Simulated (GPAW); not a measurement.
# The As K absorption edge of BAs

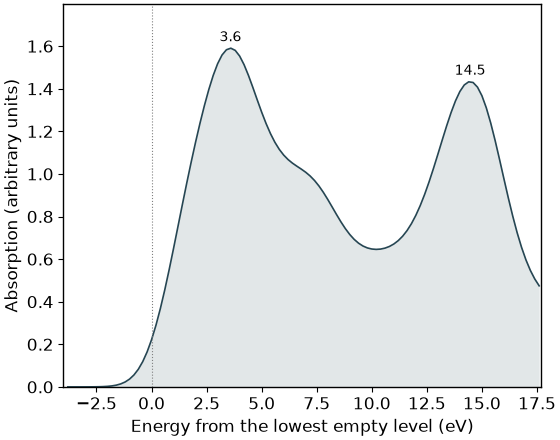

BAs (space group F4̄3m, No. 216), with a = 4.777 Å. The nearest neighbours of the As atom in question are four B at 2.07 Å. The As K edge was computed with PBE in GPAW, from dipole transitions into the empty bands. One of the 12 atoms of the repeated cell carries a full core hole. The lines are broadened by a Gaussian of 2.14 eV full width that widens to 3.5 eV at 25 eV.

A K edge shows transitions from the 1s level into empty p states on the absorbing atom. The curve peaks 3.6 eV above the lowest empty level, with another at 14.5 eV. The holes repeat every 5.9 Å, close enough that they may still act on each other.

What the underlying runs cost (GPAW, PBE, BAs, cutoff 430 eV), all on 4 MPI ranks of Arm Neoverse V2, shared host:

| run | atoms | k-mesh | spectrum's k-mesh | empty bands | core hole | wall time |
| --- | --- | --- | --- | --- | --- | --- |
| SCF | 2 | 9×9×9 | – | – | – | 3.8 s |
| core-level spectrum | 12 | 4×3×4 | 5×5×5 | 100 | FCH | 76 s |
